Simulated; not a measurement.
# Si: a line through an energy map

Aim: follow the energy of Si (P6_3/mmc, No. 194; 8 atoms in the cell) along one coordinate, slide along a2, with the other held at slide along a1 = 0.000.

Computed with an electronic-structure code (DFT PBE, scalar-relativistic, plane waves, PAW, unless a step's input says otherwise).

2 further runs of the same task are left out: 2 that didn't finish. Runs told in other sessions of the task aren't counted.

**1. The structure to begin with**

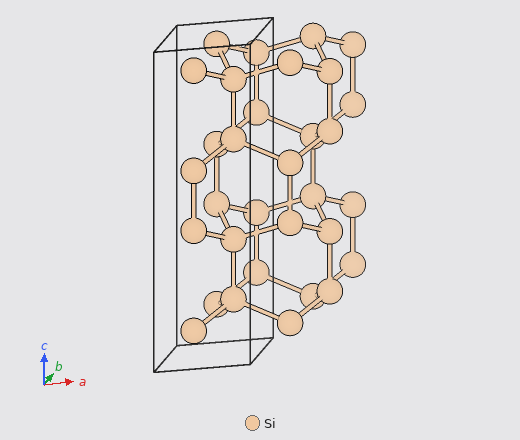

The starting structure, seen slightly off an axis (silicon light orange). 2×2×1 cells are drawn.

Structure file:

```
CELL_PARAMETERS angstrom
-3.85108 0.00000 0.00000
-1.92554 -3.33514 0.00000
0.00000 0.00000 12.72936
ATOMIC_POSITIONS crystal
Si 0.33333 0.33333 0.90647
Si 0.33333 0.33333 0.40647
Si 0.66667 0.66667 0.15647
Si 0.66667 0.66667 0.65647
Si 0.33333 0.33333 0.09353
Si 0.33333 0.33333 0.59353
Si 0.66667 0.66667 0.34353
Si 0.66667 0.66667 0.84353
```

It goes back to an entry of the Materials Project, which need not be the stable form.

**2. Plan of the line**

Gamma surface: rigid slide across a plane, one fault a cell; the plane is (0 0 1) of the conventional cell.

First coordinate, slide along a1: 12 values from 0.000 to 0.917, periodic. Second coordinate, slide along a2: 12 values from 0.000 to 0.917, periodic.

Nothing else is relaxed (rigid halves, spacing across the cut fixed). Energies count from the perfect crystal. Points are written as (first, second).

The two vectors of the plane (Å): (-3.851, 0.000, 0.000); (-1.926, -3.335, 0.000).

**3. The run at (0/12, 1/12) of the map's two axes**

File input.yaml:

```yaml
crystal:
  lattice:
    - [-3.8510822046, 0.0, 0.0]
    - [-1.9255411023, -3.3351350213, 0.0]
    - [-0.1604617585, -0.2779279184, 12.7293621948]
  atoms:
    - { symbol: Si, position: [0.3333333333, 0.257794497, 0.9064660365] }
    - { symbol: Si, position: [0.3333333333, 0.2994611636, 0.4064660365] }
    - { symbol: Si, position: [0.6666666667, 0.6536278303, 0.1564660365] }
    - { symbol: Si, position: [0.6666666667, 0.6119611636, 0.6564660365] }
    - { symbol: Si, position: [0.3333333333, 0.3255388364, 0.0935339635] }
    - { symbol: Si, position: [0.3333333333, 0.2838721697, 0.5935339635] }
    - { symbol: Si, position: [0.6666666667, 0.6380388364, 0.3435339635] }
    - { symbol: Si, position: [0.6666666667, 0.5963721697, 0.8435339635] }
basis:
  ecutwfc: 420
kpoints:
  mp_grid: { grid: [10, 10, 3] }
hamiltonian:
  xc: pbe
  pseudopotentials: { kind: paw, paw: { folder: soft_1 } }
scf:
  occupations: { method: gaussian, width: 0.05 }
output:
  forces: true
  stress: true
  eigenvalues: true
```

Launch:

```bash
> dft run input.yaml --threads 2 --pin off --max-ram 4096MiB --backend cpu --events-out ev --progress --plain --runs-dir out
```

The program printed, shortened:

```text
Warning: RAYON_NUM_THREADS=2 ignored (pool sized by the plan → 2); use --threads N
[...]
Pseudopotentials: kind: paw
Pseudopotential: Si, paw, valence charge 4, recommended cutoff 420 eV (normal), <dir>
Functional definition: PBE
[...]
Crystal: 8 atoms, lattice volume = 163.494 Å³
Basis set: ecut = 420 eV, 3201 PW (Γ), exchange–correlation on 54×54×180 points (8 copies of the dense FFT grid, shifted against one another)
Bands: 24, of which v1, the nominal top of the filled ones, is band 16 counted from 1 (15 counted from 0)
Symmetry: 2 space group operations
Space group: C2 (ITA 5), of the structure as read, at distance tolerance 5.5e-5 Å
k-points: 86 of 300 (time reversal used)
[...]
SCF iter   1: F=—  HF=-5087.036970 eV  |F-HF|=—  |Δ(HF+E_count)|=         —  Δρ=4.50e-2  dr2=3.02e0  ethr=3.10e-3  ⟨swp⟩=9.4  Hψ=13955  notcnv=0  defer=1
[...]
SCF iter   8: F=-5086.356808 eV  HF=-5086.356808 eV  |F-HF|=4.83e-9  |Δ(HF+E_count)|=   2.59e-7  Δρ=2.64e-6  dr2=2.32e-8  ethr=3.13e-10  ⟨swp⟩=11.3  Hψ=11121  notcnv=0
[...]
SCF converged after 8 iterations
Free energy (F): -5086.356808 eV
[...]
E sigma→0 (E₀):  -5086.356808 eV
Fermi energy:    6.480983 eV
[...]
--- Forces (eV/Å), atoms counted from 1 ---
  atom   1  Si    -0.13753926    -0.26342468     0.12628029
  atom   2  Si    -0.00281117    -0.00562710     0.00030302
  atom   3  Si    -0.03674564    -0.04394102    -0.00195988
  atom   4  Si    -0.03108062    -0.04758062    -0.00469682
  atom   5  Si     0.15936283     0.25082483    -0.12628029
  atom   6  Si     0.00346763     0.00524810    -0.00030302
  atom   7  Si     0.02566571     0.05070691     0.00469682
  atom   8  Si     0.01968122     0.05379317     0.00195988
[...]
--- Stress (GPa, compression-positive) ---
       -0.000204      -0.059236       0.533436
       -0.059236      -0.068604       0.923938
        0.533436       0.923938      -0.233404
  P = ⅓ Tr σ = -0.1007 GPa (-1.007 kbar)
--- Band table (eV; the first three rows and the last of 86) ---
  k-point 0: bands = ["-5.8281", "-5.0548", "-5.0489", "-3.5887", "-0.8674", "2.0548", "2.0818", "4.7636", "4.7683", "5.3021", "5.3318", "5.3512", "5.3575", "5.9119", "6.2386", "6.2581", "7.2643", "8.0046", "8.0426", "8.2647", "8.2778", "8.5641", "9.2025"]
[...]
```

Run time: 31 s. Hardware: 2 threads of Arm Neoverse N1, shared host; peak memory 0.53 GiB.

On the map this point reads 3.7 meV/Å².

**4. Grid point (0/12, 2/12) of the map's two axes**

File input.yaml:

```yaml
crystal:
  lattice:
    - [-3.8510822046, 0.0, 0.0]
    - [-1.9255411023, -3.3351350213, 0.0]
    - [-0.3209235171, -0.5558558369, 12.7293621948]
  atoms:
    - { symbol: Si, position: [0.3333333333, 0.1822556606, 0.9064660365] }
    - { symbol: Si, position: [0.3333333333, 0.2655889939, 0.4064660365] }
    - { symbol: Si, position: [0.6666666667, 0.6405889939, 0.1564660365] }
    - { symbol: Si, position: [0.6666666667, 0.5572556606, 0.6564660365] }
    - { symbol: Si, position: [0.3333333333, 0.3177443394, 0.0935339635] }
    - { symbol: Si, position: [0.3333333333, 0.2344110061, 0.5935339635] }
    - { symbol: Si, position: [0.6666666667, 0.6094110061, 0.3435339635] }
    - { symbol: Si, position: [0.6666666667, 0.5260776728, 0.8435339635] }
basis:
  ecutwfc: 420
kpoints:
  mp_grid: { grid: [10, 10, 3] }
hamiltonian:
  xc: pbe
  pseudopotentials: { kind: paw, paw: { folder: soft_1 } }
scf:
  occupations: { method: gaussian, width: 0.05 }
output:
  forces: true
  stress: true
  eigenvalues: true
```

Launch:

```bash
> dft run input.yaml --threads 2 --pin off --max-ram 4096MiB --backend cpu --events-out ev --progress --plain --runs-dir out
```

The program printed, shortened:

```text
Warning: RAYON_NUM_THREADS=2 ignored (pool sized by the plan → 2); use --threads N
[...]
[... 3 set-up lines as earlier in the session ...]
[...]
Crystal: 8 atoms, lattice volume = 163.494 Å³
Basis set: ecut = 420 eV, 3201 PW (Γ), exchange–correlation on 54×54×180 points (8 copies of the dense FFT grid, shifted against one another)
Bands: 24, of which v1, the nominal top of the filled ones, is band 16 counted from 1 (15 counted from 0)
[... 2 set-up lines as earlier in the session ...]
k-points: 86 of 300 (time reversal used)
[...]
SCF iter   1: F=—  HF=-5086.881335 eV  |F-HF|=—  |Δ(HF+E_count)|=         —  Δρ=4.48e-2  dr2=3.01e0  ethr=3.10e-3  ⟨swp⟩=9.2  Hψ=13928  notcnv=0  defer=4
[...]
SCF iter   8: F=-5086.202797 eV  HF=-5086.202797 eV  |F-HF|=2.37e-8  |Δ(HF+E_count)|=   5.03e-7  Δρ=3.47e-6  dr2=2.28e-8  ethr=3.13e-10  ⟨swp⟩=11.6  Hψ=11393  notcnv=0
[...]
SCF converged after 8 iterations
Free energy (F): -5086.202797 eV
[...]
E sigma→0 (E₀):  -5086.202797 eV
Fermi energy:    6.486096 eV
[...]
--- Forces (eV/Å), atoms counted from 1 ---
  atom   1  Si    -0.28209699    -0.57760920     0.40594107
  atom   2  Si    -0.00489276    -0.01083963    -0.00017019
  atom   3  Si    -0.07838083    -0.07054252    -0.00735801
  atom   4  Si    -0.06530578    -0.08696484    -0.02042890
  atom   5  Si     0.35917575     0.53310776    -0.40594107
  atom   6  Si     0.00694101     0.00965707     0.00017019
  atom   7  Si     0.04266087     0.10003889     0.02042890
  atom   8  Si     0.02190120     0.10315105     0.00735801
[...]
--- Stress (GPa, compression-positive) ---
       -0.040239      -0.242388       1.122239
       -0.242388      -0.320125       1.943775
        1.122239       1.943775      -0.732659
  P = ⅓ Tr σ = -0.3643 GPa (-3.643 kbar)
--- Band table (eV; the first three rows and the last of 86) ---
[... band rows left out ...]
[...]
```

Wall time 30 s (2 threads of Arm Neoverse N1, shared host); peak memory 0.53 GiB.

On the map this point reads 16 meV/Å².

**5. Point (0/12, 3/12) of the map's two axes**

File input.yaml:

```yaml
crystal:
  lattice:
    - [-3.8510822046, 0.0, 0.0]
    - [-1.9255411023, -3.3351350213, 0.0]
    - [-0.4813852756, -0.8337837553, 12.7293621948]
  atoms:
    - { symbol: Si, position: [0.3333333333, 0.1067168242, 0.9064660365] }
    - { symbol: Si, position: [0.3333333333, 0.2317168242, 0.4064660365] }
    - { symbol: Si, position: [0.6666666667, 0.6275501575, 0.1564660365] }
    - { symbol: Si, position: [0.6666666667, 0.5025501575, 0.6564660365] }
    - { symbol: Si, position: [0.3333333333, 0.3099498425, 0.0935339635] }
    - { symbol: Si, position: [0.3333333333, 0.1849498425, 0.5935339635] }
    - { symbol: Si, position: [0.6666666667, 0.5807831758, 0.3435339635] }
    - { symbol: Si, position: [0.6666666667, 0.4557831758, 0.8435339635] }
basis:
  ecutwfc: 420
kpoints:
  mp_grid: { grid: [10, 10, 3] }
hamiltonian:
  xc: pbe
  pseudopotentials: { kind: paw, paw: { folder: soft_1 } }
scf:
  occupations: { method: gaussian, width: 0.05 }
output:
  forces: true
  stress: true
  eigenvalues: true
```

Launch:

```bash
> dft run input.yaml --threads 2 --pin off --max-ram 4096MiB --backend cpu --events-out ev --progress --plain --runs-dir out
```

The program printed, shortened:

```text
[...]
SCF converged after 8 iterations
Free energy (F): -5085.929733 eV
[...]
E sigma→0 (E₀):  -5085.929733 eV
Entropy (-TS):   -0.000001 eV (-0.000 meV/atom)
Fermi energy:    6.393638 eV
[...]
--- Forces (eV/Å), atoms counted from 1 ---
  atom   1  Si    -0.41877210    -0.89199219     0.64134295
  atom   2  Si    -0.00657609    -0.01495264    -0.00107421
  atom   3  Si    -0.10868974    -0.08096879    -0.00945036
  atom   4  Si    -0.10162473    -0.11308908    -0.04617898
  atom   5  Si     0.56310185     0.80866338    -0.64134295
  atom   6  Si     0.00966132     0.01317138     0.00107421
  atom   7  Si     0.04712565     0.14455414     0.04617898
  atom   8  Si     0.01577616     0.13461247     0.00945036
[...]
--- Stress (GPa, compression-positive) ---
       -0.129448      -0.536196       1.697791
       -0.536196      -0.748593       2.940660
        1.697791       2.940660      -1.020260
  P = ⅓ Tr σ = -0.6328 GPa (-6.328 kbar)
--- Band table (eV; the first three rows and the last of 86) ---
  k-point 0: bands = ["-5.8114", "-5.0604", "-5.0191", "-3.5998", "-0.7836", "2.0332", "2.2394", "4.8114", "4.8515", "5.0799", "5.2835", "5.4258", "5.5066", "5.9163", "6.1786", "6.2811", "7.3855", "7.8951", "8.1703", "8.2407", "8.4432", "8.5775", "8.9970"]
[...]
```

Run time: 30 s. Hardware: 2 threads of Arm Neoverse N1, shared host; peak memory 0.52 GiB.

That is 37 meV/Å² from the zero.

**6. Variant: mp_grid.grid [7, 7, 2], ecutwfc left out**

input.yaml: that of step 5 with these lines changed.

```diff
@@ -14,6 +14,4 @@
     - { symbol: Si, position: [0.6666666667, 0.4557831758, 0.8435339635] }
-basis:
-  ecutwfc: 420
 kpoints:
-  mp_grid: { grid: [10, 10, 3] }
+  mp_grid: { grid: [7, 7, 2] }
 hamiltonian:
@@ -25,3 +23,3 @@
   forces: true
+  eigenvalues: true
   stress: true
-  eigenvalues: true
```

Launch:

```bash
> dft run input.yaml --threads 2 --pin off --max-ram 4096MiB --backend cpu --events-out ev --progress --plain --runs-dir out
```

The program printed, shortened:

```text
Warning: RAYON_NUM_THREADS=2 ignored (pool sized by the plan → 2); use --threads N
[...]
[... 3 set-up lines as earlier in the session ...]
[...]
Crystal: 8 atoms, lattice volume = 163.494 Å³
Basis set: ecut = 420 eV, 3203 PW (Γ), exchange–correlation on 54×54×180 points (8 copies of the dense FFT grid, shifted against one another)
Bands: 24, of which v1, the nominal top of the filled ones, is band 16 counted from 1 (15 counted from 0)
[... 2 set-up lines as earlier in the session ...]
k-points: 32 of 98 (time reversal used)
[...]
SCF iter   1: F=—  HF=-5086.598664 eV  |F-HF|=—  |Δ(HF+E_count)|=         —  Δρ=4.46e-2  dr2=3.02e0  ethr=3.10e-3  ⟨swp⟩=8.6  Hψ=5129  notcnv=0
[...]
SCF iter   8: F=-5085.916455 eV  HF=-5085.916455 eV  |F-HF|=3.33e-8  |Δ(HF+E_count)|=   1.08e-6  Δρ=3.67e-6  dr2=2.53e-8  ethr=3.13e-10  ⟨swp⟩=12.3  Hψ=4434  notcnv=0
[...]
SCF converged after 8 iterations
Free energy (F): -5085.916455 eV
[...]
E sigma→0 (E₀):  -5085.916455 eV
Fermi energy:    6.480831 eV
[...]
--- Forces (eV/Å), atoms counted from 1 ---
  atom   1  Si    -0.41732597    -0.88955974     0.64693964
  atom   2  Si    -0.00553968    -0.01362453    -0.00827244
  atom   3  Si    -0.10952237    -0.08249917    -0.01588051
  atom   4  Si    -0.10049031    -0.11049719    -0.04900394
  atom   5  Si     0.56171835     0.80619476    -0.64693964
  atom   6  Si     0.00902935     0.01160977     0.00827244
  atom   7  Si     0.04544822     0.14227576     0.04900394
  atom   8  Si     0.01668520     0.13609874     0.01588051
[...]
--- Stress (GPa, compression-positive) ---
       -0.063074      -0.535562       1.690639
       -0.535562      -0.681488       2.928272
        1.690639       2.928272      -1.139633
  P = ⅓ Tr σ = -0.6281 GPa (-6.281 kbar)
--- Band table (eV; the first three rows and the last of 32) ---
[... band rows left out ...]
[...]
```

It took 12 s on 2 threads of Arm Neoverse N1, shared host; peak memory 0.38 GiB.

| run | ending | energy change | pressure (GPa) | gap (eV) | force (eV/Å) | cycles | time |
| --- | --- | --- | --- | --- | --- | --- | --- |
| step 5 | converged | 0 | -0.6 | 0.24 | 1.18 | 8 | 30 s |
| variant | converged | +1.7 meV/atom | -0.6 | 0.41 | 1.18 | 8 | 12 s |

Changing the k-point mesh moves the energy by +1.7 meV/atom, and the gap on the mesh goes from 0.24 to 0.41 eV. Sampling errors of the energy have no fixed sign. A gap read on a mesh depends on which points the mesh holds, and a coarse mesh shifts the density too. Cost: 12 s against 30 s.

(Part 1 of 2 ends here.)
